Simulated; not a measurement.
# Run report: Al15In8ReN24, single-point calculation (part 1 of 2)

Al15In8ReN24 (defect cell, 48 atoms in the cell), computed with DFT PBE, scalar-relativistic, plane waves, PAW, spin-polarised.

The structure derives from a Materials Project entry.

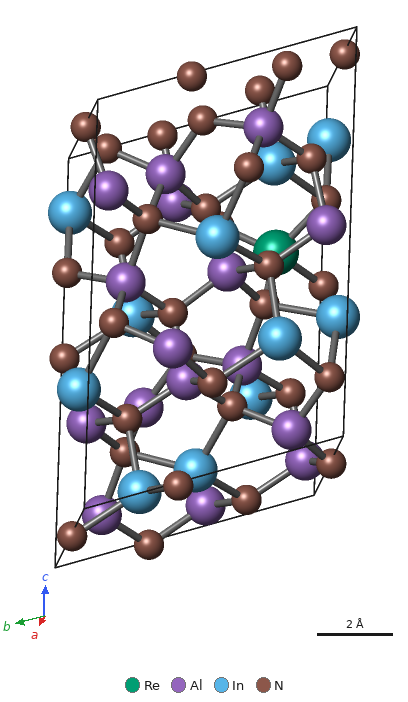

*The structure (ball-and-stick view of the cell of the calculation, seen at an oblique angle). An atom can appear more than once, as a periodic image.*

## Summary

| quantity | value |
| --- | --- |
| outcome | converged |
| electrons treated | 284 |
| free energy | −72963.9791 eV |
| Fermi energy | 11.566 eV |
| gap on the k-point mesh | none (metallic) |
| net moment of the cell | 0.25 μB |
| integrated absolute moment | 0.30 μB |
| largest force (length of the vector) | 0.040 eV/Å |
| hardware | 4 threads of Arm Neoverse V1, 24 GiB of memory available, shared host |
| wall time | 2.3 min (CPU time 9.2 min) |
| peak memory | 2.9 GiB |

Notes on the run: the state was not tested for a lower one. Spin–orbit coupling is left out, which matters for Re.

## Input
```yaml
crystal:
  lattice:
    - [4.880019, 2.805515, 5.199462]
    - [4.880019, -2.805515, -5.199462]
    - [-4.880019, 8.416545, -5.199462]
  atoms:
    - { symbol: Re, position: [0.7459109055, 0.2067684838, 0.5929068416], spin: 0.1 }
    - { symbol: Al, position: [0.5029303779, 0.6728843462, 0.8323358704] }
    - { symbol: Al, position: [0.2530712281, 0.1758107513, 0.0827724267] }
    - { symbol: Al, position: [0.0003198032, 0.6757403672, 0.3339969039] }
    - { symbol: Al, position: [0.1693465549, 0.3332528054, 0.8379952019] }
    - { symbol: Al, position: [0.4036112191, 0.8251041546, 0.5803409497] }
    - { symbol: Al, position: [0.6580049738, 0.3331877315, 0.326478692] }
    - { symbol: Al, position: [0.9081700263, 0.8341458651, 0.0861754133] }
    - { symbol: Al, position: [0.8724914453, 0.5912158184, 0.8024767767] }
    - { symbol: Al, position: [0.1138704002, 0.0810804471, 0.5464172517] }
    - { symbol: Al, position: [0.3674736378, 0.5804210713, 0.2923922812] }
    - { symbol: Al, position: [0.6199175427, 0.0797917955, 0.0438446129] }
    - { symbol: Al, position: [0.2148921195, 0.9237419085, 0.7948179606] }
    - { symbol: Al, position: [0.4530707212, 0.4253173515, 0.5425978057] }
    - { symbol: Al, position: [0.7102078027, 0.9270974127, 0.2977188063] }
    - { symbol: Al, position: [0.9638250873, 0.4251136208, 0.0452591713] }
    - { symbol: In, position: [0.8428547524, 0.0042822598, 0.8456796527] }
    - { symbol: In, position: [0.0873155436, 0.5069669961, 0.5890288738] }
    - { symbol: In, position: [0.3274974176, 0.0015423341, 0.3388137578] }
    - { symbol: In, position: [0.5911154068, 0.5082986409, 0.0918458229] }
    - { symbol: In, position: [0.5337701896, 0.2485347492, 0.7872331644] }
    - { symbol: In, position: [0.0312430771, 0.2565370573, 0.288188904] }
    - { symbol: In, position: [0.7771162582, 0.7529946983, 0.5411946287] }
    - { symbol: In, position: [0.2837974832, 0.7562504778, 0.0385267997] }
    - { symbol: "N", position: [0.3494108702, 0.0066053179, 0.9843803498] }
    - { symbol: "N", position: [0.8409389899, 0.0069415305, 0.4897104782], spin: 0.01 }
    - { symbol: "N", position: [0.6003384443, 0.5007835213, 0.7315449636] }
    - { symbol: "N", position: [0.0965693224, 0.5071453406, 0.2344611385] }
    - { symbol: "N", position: [0.9789857575, 0.6390449244, 0.9893531593] }
    - { symbol: "N", position: [0.2283972154, 0.1356298324, 0.7353444323] }
    - { symbol: "N", position: [0.4689332164, 0.6307331039, 0.4806077705] }
    - { symbol: "N", position: [0.7268889574, 0.1343687851, 0.2334280586] }
    - { symbol: "N", position: [0.9718130197, 0.4055957709, 0.7246623411], spin: 0.01 }
    - { symbol: "N", position: [0.7049439376, 0.883445918, 0.9610803431] }
    - { symbol: "N", position: [0.4545290163, 0.3883673691, 0.2075329695] }
    - { symbol: "N", position: [0.2021824335, 0.8870591935, 0.4632093125] }
    - { symbol: "N", position: [0.0772112719, 0.2585072659, 0.9616097868] }
    - { symbol: "N", position: [0.3277503054, 0.7556000356, 0.7117740937] }
    - { symbol: "N", position: [0.5605732589, 0.2644416823, 0.4496555678], spin: 0.01 }
    - { symbol: "N", position: [0.8261966452, 0.7614274335, 0.215109589] }
    - { symbol: "N", position: [0.7041703945, 0.2941839538, 0.9980819555] }
    - { symbol: "N", position: [0.1978762065, 0.2909358988, 0.4973303778] }
    - { symbol: "N", position: [0.9568111807, 0.7954667969, 0.7511071046] }
    - { symbol: "N", position: [0.449920763, 0.796522072, 0.2484530492] }
    - { symbol: "N", position: [0.6268069287, 0.0304769722, 0.6723006258] }
    - { symbol: "N", position: [0.3817220576, 0.5480572216, 0.923858111] }
    - { symbol: "N", position: [0.1244796394, 0.0484152864, 0.1705099984] }
    - { symbol: "N", position: [0.8739302867, 0.5460714794, 0.4210204105] }
magnetization:
  spin_polarized: true
basis:
  ecutwfc: 420
  fft_grid_basis: typed
kpoints:
  mp_grid: { grid: [2, 2, 2] }
hamiltonian:
  xc: pbe
  pseudopotentials: { kind: paw }
scf:
  occupations: { method: gaussian, width: 0.05 }
  n_extra_bands: 18
output:
  forces: true
  stress: false
  eigenvalues: true
  bader: false
  write_density: false
  volumetric_format: npy
  populations: true
  band_densities:
    - { e_range: [-0.25, 0.25] }
    - { e_range: [-1.2, 0.0] }
    - { e_range: [0.0, 1.2] }
  dos:
    e_range: [-30, 8]
    de: 0.02
    method: { smearing: { sigma: 0.03, scheme: gaussian } }
    projected: { site_lists: { Al: [Al], In: [In], "N": ["N"], Re: [Re] } }
checkpoint:
  read: start.run
  write: ck
  compress: false
  write_wavefunctions: false
  write_every: 100000
```

Command:
```bash
dft run input.yaml --threads 4 --pin off --max-ram 10240MiB --backend cpu --events-out ev --progress --plain --runs-dir out
```

## What the program printed
```
Warning: the band count 160 (scf.n_extra_bands) hosts the net moment |M| = 0.1300 μB (N_el = 284) but caps the reachable moment at 2·n_bands − N_el = 36.0000 μB, below the 191 bands that the automatic rule leaves for it — a moment growing past the seed, or the majority channel's smearing tail, pins there with fewer empty majority states than that count leaves; raise or omit scf.n_extra_bands unless the cap is intended
Warning: checkpoint.read: spin seed differs: saved 3707025a02f8…, current ff870ab9dc91…; the loaded state replaces the seed-built initial guess (but the starting_ns of a DFT+U solve that opens without the state's occupation matrices), so the run may converge into the producing seed's basin, or, where the symmetry group that follows from this deck's starting moments and starting_ns does not hold the saved magnetisation, lose that magnetisation at its first build. Where atoms have moved since the state was saved, this difference can also decide whether moments are moved with them. A self-consistent run of this deck without the state starts from its starting moments and, under a DFT+U term, its starting_ns
scf.n_extra_bands = 18 over 142 filled bands (N_el = 284.0): the run solves 160 bands
Engine: dft, aarch64-unknown-linux-gnu
Pseudopotentials: kind: paw
Pseudopotential: Re, paw, valence charge 15, recommended cutoff 420 eV (normal), Re.paw
Pseudopotential: Al, paw, valence charge 3, recommended cutoff 420 eV (normal), Al.paw
Pseudopotential: In, paw, valence charge 13, recommended cutoff 420 eV (normal), In.paw
Pseudopotential: N, paw, valence charge 5, recommended cutoff 420 eV (normal), N.paw
Functional definition: PBE
  parameter kappa = 0.804
  parameter beta = 0.06672455060314922
  exchange = pbe_x(kappa = kappa, mu = beta*pi^2/3)
  correlation = pbe_c(beta = beta)
Crystal: 48 atoms, lattice volume = 569.485 Å³
Basis set: ecut = 420 eV, 11113 PW (Γ), exchange–correlation on 108×108×150 points (8 copies of the dense FFT grid, shifted against one another)
Bands: 160, of which v1, the nominal top of the filled ones, is band 142 counted from 1 (141 counted from 0)
Symmetry: 1 space group operations
Space group: P1 (ITA 1), of the structure as read, at distance tolerance 8.3e-5 Å
Magnetic group: BNS 1.1 (UNI 1), of the structure as read, at distance tolerance 8.3e-5 Å
k-points: 8
Non-local potential: Re, projectors of the file, l = 0: 3, l = 1: 2, l = 2: 2, l = 3: 1
Non-local potential: Al, projectors of the file, l = 0: 2, l = 1: 2, l = 2: 1
Non-local potential: In, projectors of the file, l = 0: 2, l = 1: 2, l = 2: 2, l = 3: 2
Non-local potential: N, projectors of the file, l = 0: 2, l = 1: 2, l = 2: 1
PAW form: soft (Blöchl's): semilocal exchange-correlation on the pseudo side does not see the compensation charge
PAW one-centre angular grid: Re, 590 points (default); XC on 64 Gauss nodes
PAW one-centre angular grid: Al, 110 points (default); XC on 64 Gauss nodes
PAW one-centre angular grid: In, 590 points (default); XC on 64 Gauss nodes
PAW one-centre angular grid: N, 110 points (default); XC on 64 Gauss nodes
Initial density: read from a saved state, or passed on in memory by an earlier SCF of this step, an earlier step, the calling program or the single point that the run made first
Stability of the state it starts from, as read at its close in the collinear treatment: not read negative (Ritz values of 1 − χ₀K, real part plus size of imaginary part, from 1.1 to 1.4, by its mixing steps under no symmetry); its run was given moments
Starting moments: Σ|m| = 0.13 μB on 4 of 48 sites; this step starts from the density that it was given
Initial wavefunctions: pseudopotential atomic-orbital guess
Functional: x = pbe(κ = 0.804, μ = 0.2195149727645171), c = pbe(β = 0.06672455060314922)
iter 1 solved again at ethr=1.44e-7 eV; its pass at ethr=3.10e-3 eV (dr2=4.08e-4 eV) is discarded
SCF iter   1: F=—  HF=-72963.978578 eV  |F-HF|=—  |Δ(HF+E_count)|=         —  Δρ=1.30e-6 (↑1.30e-6 ↓1.30e-6)  dr2=5.46e-8  dr2_m=1.12e-11  M=0.250 μB ∫|m|=0.296 μB  β_m=0.30  ethr=1.44e-7  ⟨swp⟩=3.6  Hψ=18069  notcnv=0
eigensolver tolerance schedule: the retry pair's looser diagonalisation over-reported the residual by 7485.25 of it (diagonalisation noise at 0.53 of the residual, at the tolerance the schedule requests for it); recorded, not acted on — ethr = c·dr2/N_el stays at c = 1.0e-1
preconditioner: auto → Kerker (q_TF=auto, 2.430 Å⁻¹)  [metal: Δε(μ)=0.033 eV  Ē_g=12.162 eV  σ=0.050 eV  W_gap=0.34  n_scr=134 (ndim 8)  ℏωp=25.9 eV  f_vac=0.000  D(μ)=6.09/eV (n_scr^D=28)]
spin=Collinear: Kerker preconditioning applied to the charge; magnetization (m = ρ↑ − ρ↓) channel mixes plain (no charge-response kernel on spin).
SCF iter   2: F=—  HF=-72963.979069 eV  |F-HF|=—  |Δ(HF+E_count)|=   4.91e-4  Δρ=6.68e-7 (↑6.66e-7 ↓6.68e-7)  dr2=2.19e-8  dr2_m=3.57e-12  M=0.250 μB ∫|m|=0.296 μB  β_m=0.44  ethr=1.92e-11  ⟨swp⟩=7.6  Hψ=10845  notcnv=0
SCF iter   3: F=-72963.979069 eV  HF=-72963.979069 eV  |F-HF|=4.98e-9  |Δ(HF+E_count)|=  6.26e-10  Δρ=3.40e-7 (↑3.40e-7 ↓3.40e-7)  dr2=9.62e-9  dr2_m=1.16e-12  M=0.250 μB ∫|m|=0.296 μB  ethr=7.71e-12  ⟨swp⟩=1.1  Hψ=5220  notcnv=0
SCF 1 converged in 3 iterations: F = -72963.979069 eV  dr2 = 9.62e-9
  greatest PAW one-centre occupation: 1.000 electrons in one spin orbital (limit 2), on the Re atom at site 0 (counted from 0), in its partial waves of l = 0
NSCF: frozen V_eff on 8 k-points
SCF converged after 3 iterations
Magnetization: 0.2500 μB (142.1250 up, 141.8750 down)
Absolute magnetization: 0.2974 μB (∫|ρ↑−ρ↓|, with the PAW one-centre terms)
Spin contamination: 0.0029 ħ² per cell (⟨S²⟩ above its minimum at these occupations)
Per-site moments (μB) at R_I (Å): [(0.10384680242695793, 0.7981944936825178), (-2.1770682140442046e-5, 0.7751884387401503), (-9.434674485542264e-8, 0.7749837713830183), (-2.0165181975366834e-5, 0.7764123656047004), (0.00012558864595542252, 0.7714442732745063), (0.00024250416259219128, 0.774188239941053), (0.001224983587455588, 0.775011074347619), (3.815443657732159e-5, 0.7772190027294106), (0.0007854572892175512, 0.7684213533556618), (0.00048283366845078437, 0.7769140547745947), (-5.858999502821507e-6, 0.7743813009355143), (-1.2709653610752245e-5, 0.7770689364047889), (-3.5914479957127644e-6, 0.775267227590067), (0.0006623745283234582, 0.7673783126373429), (0.0006727980597674079, 0.778301875201876), (-1.1317379702985535e-5, 0.776472083838034), (0.0006837639606277987, 0.8897041756685642), (0.000383913993719444, 0.892331235698914), (-0.0002094200694460433, 0.8912041855919602), (-1.4383833357258195e-5, 0.8877796844277275), (1.5672069459268474e-5, 0.8928598143699744), (6.070297014366677e-6, 0.8911289362468215), (-0.0003337092517178761, 0.8943971189157939), (-4.09926634414965e-5, 0.8916135793677009), (-0.00012922386284830082, 0.7770689364047889), (0.005614967822261064, 0.7853567373331739), (-0.0003756020026273468, 0.7807687046044057), (-9.976239734560955e-5, 0.7764721418394409), (0.0005464051718723748, 0.7704288661688781), (-9.253513986593571e-6, 0.7763274999647055), (-0.0002782460841326115, 0.7673783126373429), (0.0003387458176596525, 0.7774035611773626), (0.007804226468248585, 0.7804973851742313), (0.00028261293597023785, 0.7773007792417713), (0.0002754451944207644, 0.7749837713830183), (0.00011002224962612721, 0.7788476593508018), (0.00015168481546953353, 0.7750687910098812), (0.00023656386091093907, 0.774188239941053), (0.01123948163027411, 0.7752127328153239), (0.00044022896790751816, 0.7772327837052794), (-0.0002961340296230058, 0.7786399079131757), (0.0008315690912981603, 0.7712515180992792), (0.00031675144191673567, 0.7684213533556618), (-0.00011614679617363822, 0.778301875201876), (0.0006460208822681126, 0.7745629342376719), (0.00011238246224080696, 0.7714442732745063), (-0.00029169792628347966, 0.7772190027294106), (-0.0011263949643759903, 0.7754636389281884)]
Free energy (F): -72963.979069 eV
Harris-Foulkes:  -72963.979069 eV  (|F-HF|=4.98e-9)
Internal energy: -72963.971458 eV  (E = F + TS)
E sigma→0 (E₀):  -72963.975264 eV
Entropy (-TS):   -0.007611 eV (-0.159 meV/atom)
Fermi energy:    11.565669 eV
--- Per-component energies (eV) ---
  E_band       = 57.778719
  E_kinetic    = 6064.090086
  E_local      = -16307.817450  (includes V_loc(G=0)·N_el)
  E_nonlocal   = 4252.018094
  E_hartree    = 6288.592154
  E_xc         = -4189.593310
  E_vxc        = -3400.692401  (∫ρ·V_xc dr)
  E_paw        = -51995.342789  (= ΣΔE_a)
  E_vpaw       = -3127.004269  (= ΣTr[D̂ρ^β])
  E_aug_tail   = 0.002403  (compensation charges beyond the density's cutoff)
  E_ewald      = -17075.920647
  E_smearing   = -0.007611  (= −TS)
  E_closure    = 0.000000  (closes the sum)
  Σ components = -72963.979069   (vs F -72963.979069, Δ=0.00e0)
```
